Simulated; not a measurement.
# YCu₅: crystal structure

YCu₅ in the hexagonal space group P6/mmm, a = 4.962 Å and c = 4.016 Å. Cell and atoms were relaxed with PBEsol.

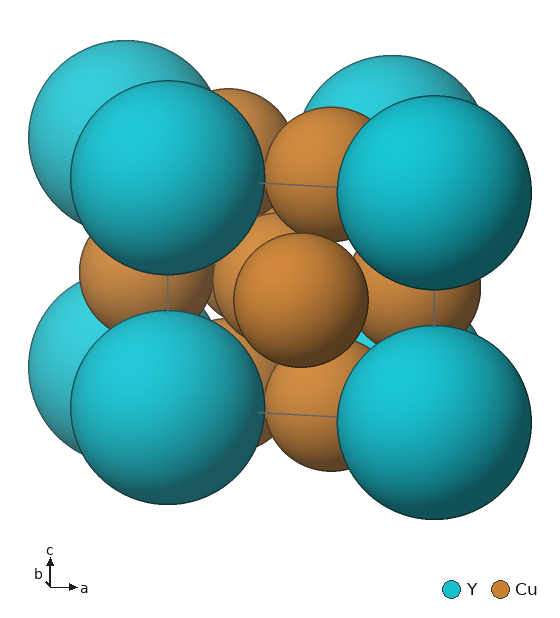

Balls are drawn so that nearest neighbours touch.

Around each Y lie six Cu, 2.86 Å away. Of the 5 Cu atoms in the cell, 2 have six Cu and three Y neighbours, six at 2.47 Å and three at 2.86 Å. The other 3 have eight Cu and four Y neighbours, eight at 2.47–2.48 Å and four at 3.19 Å, at the corners of a distorted icosahedron.

With 1 formula unit in a cell of 85.6 Å³ the density is 7.89 g/cm³. The run says nothing on whether this crystal structure is the stable one.

Measured cost: 29 s on 4 threads of Arm Neoverse V2, shared host (cell relaxation, PBEsol, YCu5, 6 atoms, k-mesh 9×9×10, cutoff 420 eV).
